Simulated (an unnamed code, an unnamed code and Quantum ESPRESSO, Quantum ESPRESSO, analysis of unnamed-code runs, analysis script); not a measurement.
# Do two programs agree on Li_i (8-fold void) in Li2O (Fm-3m)? (unnamed code and Quantum ESPRESSO)

Aim: the levels of Li_i (8-fold void) in Li2O (Fm-3m) from two independent programs, on the same model: a cell of 81 host atoms with 1 Li put in. One script applies the same correction to both.

Calculated with the unnamed code and Quantum ESPRESSO; two programs on one cell.

### Step 1. Starting point

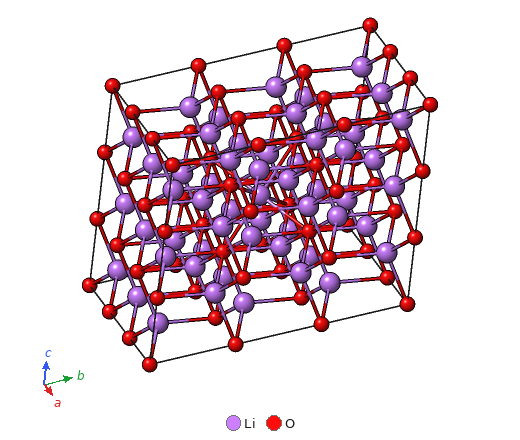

The starting structure, seen slightly off an axis (lithium purple, oxygen red). Some periodic images of atoms are drawn too.

The cell holds 82 atoms: 55 Li and 27 O. Cell: a = 9.719 Å, b = 9.719 Å, c = 9.719 Å, α = 60.0°, β = 60.0°, γ = 60.0°. It derives from Li2O (space group Fm-3m). Nearest the centre at fractional (0.167, 0.833, 0.833): Li82 at 0.00 Å, Li16 at 1.98 Å, Li22 at 1.98 Å, Li26 at 1.98 Å, Li53 at 1.98 Å, Li25 at 1.98 Å, Li8 at 1.98 Å, Li20 at 1.98 Å.

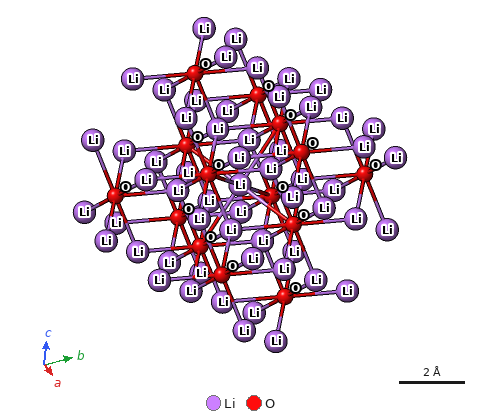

The atoms within 5 Å of the centre.

Coordinates:

```xyz
82
Lattice="0.0000 6.8726 6.8726 6.8726 0.0000 6.8726 6.8726 6.8726 0.0000" Properties=species:S:1:pos:R:3 pbc="T T T"
Li    3.4363    3.4363    3.4363
Li    1.1454    1.1454    1.1454
O     0.0000    0.0000    0.0000
Li    5.7272    5.7272    3.4363
Li    3.4363    3.4363    1.1454
O     2.2909    2.2909    0.0000
Li    8.0180    8.0180    3.4363
Li    5.7272    5.7272    1.1454
O     4.5817    4.5817    0.0000
Li    5.7272    3.4363    5.7272
Li    3.4363    1.1454    3.4363
O     2.2909    0.0000    2.2909
Li    8.0180    5.7272    5.7272
Li    5.7272    3.4363    3.4363
O     4.5817    2.2909    2.2909
Li   10.3089    8.0180    5.7272
Li    8.0180    5.7272    3.4363
O     6.8726    4.5817    2.2909
Li    8.0180    3.4363    8.0180
Li    5.7272    1.1454    5.7272
O     4.5817    0.0000    4.5817
Li   10.3089    5.7272    8.0180
Li    8.0180    3.4363    5.7272
O     6.8726    2.2909    4.5817
Li   12.5997    8.0180    8.0180
Li   10.3089    5.7272    5.7272
O     9.1634    4.5817    4.5817
Li    3.4363    5.7272    5.7272
Li    1.1454    3.4363    3.4363
O     0.0000    2.2909    2.2909
Li    5.7272    8.0180    5.7272
Li    3.4363    5.7272    3.4363
O     2.2909    4.5817    2.2909
Li    8.0180   10.3089    5.7272
Li    5.7272    8.0180    3.4363
O     4.5817    6.8726    2.2909
Li    5.7272    5.7272    8.0180
Li    3.4363    3.4363    5.7272
O     2.2909    2.2909    4.5817
Li    8.0180    8.0180    8.0180
Li    5.7272    5.7272    5.7272
O     4.5817    4.5817    4.5817
Li   10.3089   10.3089    8.0180
Li    8.0180    8.0180    5.7272
O     6.8726    6.8726    4.5817
Li    8.0180    5.7272   10.3089
Li    5.7272    3.4363    8.0180
O     4.5817    2.2909    6.8726
Li   10.3089    8.0180   10.3089
Li    8.0180    5.7272    8.0180
O     6.8726    4.5817    6.8726
Li   12.5997   10.3089   10.3089
Li   10.3089    8.0180    8.0180
O     9.1634    6.8726    6.8726
Li    3.4363    8.0180    8.0180
Li    1.1454    5.7272    5.7272
O     0.0000    4.5817    4.5817
Li    5.7272   10.3089    8.0180
Li    3.4363    8.0180    5.7272
O     2.2909    6.8726    4.5817
Li    8.0180   12.5997    8.0180
Li    5.7272   10.3089    5.7272
O     4.5817    9.1634    4.5817
Li    5.7272    8.0180   10.3089
Li    3.4363    5.7272    8.0180
O     2.2909    4.5817    6.8726
Li    8.0180   10.3089   10.3089
Li    5.7272    8.0180    8.0180
O     4.5817    6.8726    6.8726
Li   10.3089   12.5997   10.3089
Li    8.0180   10.3089    8.0180
O     6.8726    9.1634    6.8726
Li    8.0180    8.0180   12.5997
Li    5.7272    5.7272   10.3089
O     4.5817    4.5817    9.1634
Li   10.3089   10.3089   12.5997
Li    8.0180    8.0180   10.3089
O     6.8726    6.8726    9.1634
Li   12.5997   12.5997   12.5997
Li   10.3089   10.3089   10.3089
O     9.1634    9.1634    9.1634
Li   11.4543    6.8726    6.8726
```

Known beforehand: the electronic dielectric constant, 2.94, and the static one, 7.43, from a response run on this crystal (DFPT, PBEsol, ph.x of Quantum ESPRESSO) at that run's own cell.

The cell's shortest repeat is 9.7 Å.

### Step 2. The unnamed code: the charge states

Each charge needs its own total energy at its own relaxed structure. The first state starts from small random displacements of the atoms near the defect, and the others from the structure of a charge already relaxed. A uniform background keeps charged cells neutral.

Method: plane-wave PAW DFT, PBEsol. One state in full; the table below says how the others differ.

Contents of input.yaml:

```yaml
crystal:
  lattice:
    - [0.0, 6.8725859232, 6.8725859232]
    - [6.8725859232, 0.0, 6.8725859232]
    - [6.8725859232, 6.8725859232, 0.0]
  atoms:
    - { symbol: Li, position: [0.25, 0.25, 0.25] }
    - { symbol: Li, position: [0.0833333333, 0.0833333333, 0.0833333333] }
    - { symbol: O, position: [-0.0023595394, 0.0010680967, -0.0041180774] }
[... 4 atom lines left out ...]
    - { symbol: Li, position: [0.0790976244, 0.0888335559, 0.7479647907] }
[... 7 atom lines left out ...]
    - { symbol: Li, position: [0.2528101431, 0.5875186975, 0.9119346141] }
[... 3 atom lines left out ...]
    - { symbol: Li, position: [0.0804659833, 0.7493387056, 0.0807361733] }
[... 1 atom line left out ...]
    - { symbol: Li, position: [0.2488730959, 0.9155710585, 0.5795461368] }
[... 2 atom lines left out ...]
    - { symbol: Li, position: [0.2500082518, 0.9125002756, 0.9224149176] }
    - { symbol: Li, position: [0.0837307133, 0.7556049076, 0.7457059721] }
[... 21 atom lines left out ...]
    - { symbol: O, position: [0.3276129858, 0.666088622, 0.0030107349] }
[... 4 atom lines left out ...]
    - { symbol: Li, position: [0.4140525167, 0.7488531043, 0.7475384125] }
    - { symbol: O, position: [0.3290983752, 0.6722929346, 0.6670600697] }
[... 24 atom lines left out ...]
    - { symbol: Li, position: [0.9175348744, 0.914679848, 0.9123473018] }
[... 2 atom lines left out ...]
    - { symbol: Li, position: [0.1680359701, 0.8378794541, 0.8329139177] }
total_charge: -1
basis:
  ecutwfc: 420
  xc_grid: 2
hamiltonian:
  xc: pbesol
  pseudopotentials: { kind: paw, paw: { folder: soft_1 }, xc_functional: pbe }
kpoints:
  mp_grid: { grid: [1, 1, 1], shift: [0.25, 0.25, 0.25] }
scf:
  occupations: { method: fermi_dirac, width: 0.01 }
  max_iter: 200
output:
  forces: true
  eigenvalues: unsolved
  write_density: true
  write_potential: true
  volumetric_format: npy
relax:
  f_tol: 0.02
  max_steps: 70
```

Started as:

```console
> dft run input.yaml --threads 4 --pin off --max-ram 16015MiB --backend cpu --events-out ev --progress --plain --runs-dir out
```

Numbers of over 12 decimals in the logs are rounded to 6 here.

Output:

```text
[... repeated set-up lines and file paths are left out, and long positions are rounded to six places ...]
settings of this run that can trade accuracy for cost: output.eigenvalues: unsolved. Do not mix this run's numbers with those of runs without the same settings; the input reference describes each key
The last accepted step is kept in <dir> (removed where the run ends without a failure and the disk answers)
Engine: dft, x86_64-unknown-linux-gnu
Pseudopotentials: kind: paw
Pseudopotential: Li, paw, valence charge 3, recommended cutoff 420 eV (normal), soft_1/Li.paw
Pseudopotential: O, paw, valence charge 6, recommended cutoff 420 eV (normal), soft_1/O.paw
Functional definition: PBEsol
  exchange = pbesol_x
  correlation = pbesol_c
Crystal: 82 atoms, lattice volume = 649.218 Å³
Basis set: ecut = 420 eV, 12627 PW (Γ), exchange–correlation on 144×144×144 points (8 copies of the dense FFT grid, shifted against one another)
[...]
atoms:
    - { symbol: Li, position: [0.248883, 0.248718, 0.252300] }
    - { symbol: Li, position: [0.082918, 0.085907, 0.083108] }
    [... 5 atoms left out ...]
    - { symbol: Li, position: [0.079707, 0.102176, 0.740087] }
    [... 7 atoms left out ...]
    - { symbol: Li, position: [0.259085, 0.565148, 0.919832] }
    [... 3 atoms left out ...]
    - { symbol: Li, position: [0.073425, 0.746852, 0.101716] }
    [... 1 atom left out ...]
    - { symbol: Li, position: [0.253037, 0.926271, 0.564731] }
    [... 2 atoms left out ...]
    - { symbol: Li, position: [0.255698, 0.922935, 0.922535] }
    - { symbol: Li, position: [0.077259, 0.744340, 0.744074] }
    [... 26 atoms left out ...]
    - { symbol: Li, position: [0.435079, 0.740239, 0.746583] }
    - { symbol: O, position: [0.324906, 0.676817, 0.670701] }
    [... 24 atoms left out ...]
    - { symbol: Li, position: [0.898038, 0.920277, 0.925835] }
    [... 2 atoms left out ...]
    - { symbol: Li, position: [0.166819, 0.834071, 0.833349] }
settings of this run that can trade accuracy for cost: output.eigenvalues: unsolved. Do not mix this run's numbers with those of runs without the same settings; the input reference describes each key
[key lines of the parts left out:]
SCF converged after 7 iterations
Free energy (F): -26377.432499 eV
Fermi energy:    8.375613 eV
```

Wall time 39 s (4 threads of Intel Xeon Platinum 8488C (Sapphire Rapids), shared host); peak memory 1.3 GiB.

The runs, on 4 threads of Intel Xeon Platinum 8488C (Sapphire Rapids), shared host:

| charge | moment held (μB) | k-points | occupations | outcome | force calls | largest force component (eV/Å) | time |
| --- | --- | --- | --- | --- | --- | --- | --- |
| −1 | no spin | one point at (¼, ¼, ¼) | fixed | not converged | - | - | 22 s |
| −1 | no spin | one point at (¼, ¼, ¼) | 0.01 eV wide | converged | 10 | 0.014 | 39 s |
| +1 | no spin | one point at (¼, ¼, ¼) | fixed | converged | 4 | 0.012 | 14 s |
| 0 | 1 | one point at (¼, ¼, ¼) | fixed | converged | 3 | 0.018 | 26 s |

### Step 3. Quantum ESPRESSO: the charge states

Each charge needs its own total energy at its own relaxed structure. Quantum ESPRESSO starts from the structures that the unnamed code relaxed in the same cell. A uniform background keeps charged cells neutral.

Method: Quantum ESPRESSO plane-wave DFT, PBEsol, GBRV 1.5 PBEsol potentials. One state in full; the table below says how the others differ.

Contents of pw.in:

```
&CONTROL
  calculation = 'relax'
  prefix = 'pwscf'
  outdir = './tmp'
  pseudo_dir = './pseudo'
  tprnfor = .true.
  disk_io = 'low'
  nstep = 70
  forc_conv_thr = 0.00078
  etot_conv_thr = 0.0001
/
&SYSTEM
  ibrav = 0
  nat = 82
  ntyp = 2
  ecutwfc = 40
  ecutrho = 324
  nbnd = 168
  occupations = 'smearing'
  smearing = 'fd'
  degauss = 0.00073499
  tot_charge = -1
  nosym = .true.
/
&ELECTRONS
  conv_thr = 8d-08
  electron_maxstep = 100
  mixing_beta = 0.5
/
&IONS
  ion_dynamics = 'bfgs'
/
ATOMIC_SPECIES
Li     6.9400 li_pbesol_v1.4.uspp.F.UPF
O     15.9990 o_pbesol_v1.2.uspp.F.UPF
CELL_PARAMETERS angstrom
   0.0000000000    6.8725859232    6.8725859232
   6.8725859232    0.0000000000    6.8725859232
   6.8725859232    6.8725859232    0.0000000000
ATOMIC_POSITIONS crystal
Li     0.2488825267    0.2487175989    0.2523002992
Li     0.0829176267    0.0859068994    0.0831080338
[... 5 atom lines left out ...]
Li     0.0797070073    0.1021756622    0.7400870490
[... 7 atom lines left out ...]
Li     0.2590852883    0.5651476928    0.9198321591
[... 3 atom lines left out ...]
Li     0.0734245695    0.7468524814    0.1017160805
O      0.0100613701    0.6712602650   -0.0085951538
Li     0.2530374780    0.9262713323    0.5647311020
[... 2 atom lines left out ...]
Li     0.2556980888    0.9229352778    0.9225353829
Li     0.0772588729    0.7443402406    0.7440741955
[... 9 atom lines left out ...]
O      0.3285394672   -0.0102699240    0.6750892663
[... 11 atom lines left out ...]
O      0.3229266636    0.6752775994   -0.0045028375
[... 4 atom lines left out ...]
Li     0.4350789207    0.7402389063    0.7465832472
[... 25 atom lines left out ...]
Li     0.8980378962    0.9202774092    0.9258349830
[... 2 atom lines left out ...]
Li     0.1668186223    0.8340706094    0.8333494855
K_POINTS crystal
1
0.25 0.25 0.25 1.0
```

Contents of pp_potential.in:

```
&INPUTPP
  prefix = 'pwscf'
  outdir = './tmp'
  filplot = 'potential.dat'
  plot_num = 11
/
&PLOT
  nfile = 1
  filepp(1) = 'potential.dat'
  iflag = 3
  output_format = 6
  fileout = 'potential.cube'
/
```

Started as:

```console
> OMP_NUM_THREADS=1 mpirun -n 4 pw.x -in pw.in > pw.out
> OMP_NUM_THREADS=1 mpirun -n 4 pp.x -in pp_potential.in > pp_potential.out
```

Output:

```text
[shortened: banners, details of potentials and solvers, and blank lines are left out]
     one sub-group per band group will be used
     scalapack distributed-memory algorithm (size of sub-group:  2*  2 procs)
     bravais-lattice index     =            0
     lattice parameter (alat)  =      18.3668  a.u.
     unit-cell volume          =    4381.1400 (a.u.)^3
     number of atoms/cell      =           82
     number of atomic types    =            2
     number of electrons       =       328.00
     number of Kohn-Sham states=          168
     kinetic-energy cutoff     =      40.0000  Ry
     charge density cutoff     =     324.0000  Ry
     scf convergence threshold =      8.0E-08
     mixing beta               =       0.5000
     number of iterations used =            8  plain     mixing
     energy convergence thresh.=      1.0E-04
     force convergence thresh. =      7.8E-04
     Exchange-correlation= SLA  PW   PSX  PSC
                           (   1   4  10   8   0   0   0)
[...]
total energy              =   -1666.76148473 Ry
     estimated scf accuracy    <       0.00000025 Ry
     iteration # 14     ecut=    40.00 Ry     beta= 0.50
[...]
k = 0.1768 0.1768 0.1768 ( 18717 PWs)   bands (ev):
   -40.8846 -39.3910 -39.3631 -39.3603 -39.3576 -39.3475 -39.3440 -39.2908
[...]
the Fermi energy is     8.2977 ev
!    total energy              =   -1666.76148481 Ry
     estimated scf accuracy    <       0.00000004 Ry
[...]
convergence has been achieved in  14 iterations
     Forces acting on atoms (cartesian axes, Ry/au):
     atom    1 type  1   force =     0.00010155   -0.00002188   -0.00001804
[...]
Total force =     0.001919     Total SCF correction =     0.000207
[...]
bfgs converged in   1 scf cycles and   0 bfgs steps
[...]
End of BFGS Geometry Optimization
     Final energy             =   -1666.7614848093 Ry
[...]
ATOMIC_POSITIONS (crystal)
Li               0.2488825267        0.2487175989        0.2523002992
[...]
JOB DONE.
```

The runs, on 4 MPI ranks of Intel Xeon Platinum 8488C (Sapphire Rapids), shared host:

```csv
charge,moment held (μB),k-points,occupations,outcome,force calls,largest force component (eV/Å)
−1,no spin,"one point at (¼, ¼, ¼)",0.01 eV wide,converged,1,0.020
+1,no spin,"one point at (¼, ¼, ¼)",fixed,converged,1,0.013
0,1,"one point at (¼, ¼, ¼)",fixed,converged,1,0.018
```

### Step 4. Corrections

A charged cell interacts with its periodic copies and the background. The energy of a point charge, screened by the host's static dielectric constant, removes the leading part. The potential at far atoms (Gaussian weight of 0.7 Å), less the host's and less the model's, gives a shift, which enters times the charge. Each program has its own host run, band edges and elemental references.

unnamed code, by state, in eV:

```
charge  moment (μB)  energy over the host, electrons at the valence top  point-charge term  shift at far sites  its spread  correction
    −1            0                                            -193.810              0.323               0.209       0.059       0.115
    +1            0                                            -204.821              0.323               0.013       0.043       0.336
     0            1                                            -199.323              0.000               0.112       0.042       0.000
```

Quantum ESPRESSO, by state, in eV:

```
charge  moment (μB)  energy over the host, electrons at the valence top  point-charge term  shift at far sites  its spread  correction
    −1            0                                            -186.293              0.323               0.210       0.051       0.113
    +1            0                                            -197.334              0.323               0.016       0.040       0.339
     0            1                                            -191.820              0.000               0.114       0.036       0.000
```

### Step 5. Side by side

Gap and levels in eV, each from its own valence top; in brackets without the correction:

```csv
program,gap,(+1/0),(0/−1)
unnamed code,4.876,5.162 (5.498),5.628 (5.513)
Quantum ESPRESSO,4.891,5.175 (5.514),5.641 (5.528)
```

Formation energies in eV, Fermi level at the valence top, the exchanged atoms taken from or given to their elements:

```
charge  unnamed  Quantum ESPRESSO  difference
    +1  -1.485            -1.478       0.007
     0   3.676             3.697       0.021
    −1   9.304             9.337       0.033
```

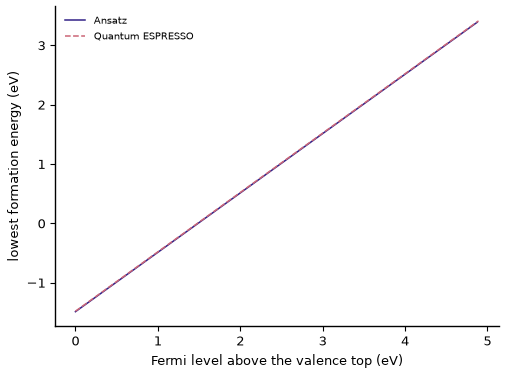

Lowest formation energy against the Fermi level, by program.

### Step 6. Results

| Item | Value |
| --- | --- |
| difference in the gap | 0.015 eV |
| largest difference in a level | 0.013 eV |
| largest difference in a formation energy | 0.033 eV |

**Reading.** The corrected levels differ by at most 0.013 eV, at (+1/0), the gaps by 0.015 eV and the formation energies by 0.033 eV. The unnamed code gives no stable level inside the gap between charges −1 and +1 (the lowest state changes at (+1/0) 5.16 and (0/−1) 5.63 eV), in a gap of 4.88 eV. Quantum ESPRESSO gives no stable level inside the gap between charges −1 and +1 (the lowest state changes at (+1/0) 5.17 and (0/−1) 5.64 eV), in a gap of 4.89 eV. On the first structures the forces under Quantum ESPRESSO met the threshold at once (largest component 0.020 eV/Å), so no atom was moved. The remarks that follow take the numbers of the unnamed code. Of the steps between neighbouring charges, (+1/0) (5.16 eV) and (0/−1) (5.63 eV) lie outside the gap. Where such a step puts a carrier into a host band, it costs more at these k-points than at the band edge (no band-filling term is applied), and its value means little; where the carrier stays bound, the too small gap or a large relaxation puts the step outside. At charge 0 the farther half of the atoms holds 50 % of the site moments, so the unpaired carrier is spread over the cell. At charge −1 and 0 the highest filled level, taken at these k-points, reaches the height of the host's conduction bottom or passes it, so a bound state there is at best a resonance with the band. Under Li-rich conditions the lowest formation energy of the charges run is negative for Fermi levels from 0.00 to 1.49 eV. Where the chemical potentials rest on the O2 molecule, as in the limit rich in that element, it is taken at 0 K, with no correction of the binding and no zero-point energy. Core time for the states listed: 6.7 min with the unnamed code, the first from displaced ideal sites and the others chained to it, on shared hosts. Agreement tests the programs, not the model: both share the functional (unnamed code's PAW files were made with PBE), the cell, the sampling and the correction. Limits: one k-point off the zone centre stands for the whole zone; the host was not tested for a distortion of lower energy; PBEsol makes the gap too small and tends to spread out bound carriers.

[Logs are printed without paths, hosts, clocks, repeated set-up lines and the standing remarks that a program may print on its own settings, such as how far it seeks lower states.]

[Hosts, paths, dates, database ids (printed as entryN), source tags and the programs' standing remarks are cut or masked in the printed files.]

[Where a table of states has a column of steps, it counts the stored structures, which are thinned; the runs took as many ionic steps or more.]

[For some hosts the program warned that the k-mesh of the response run may be too coarse for force constants and the static dielectric constant; such warnings are not shown here.]

[This study's Quantum ESPRESSO runs used version 7.5.]
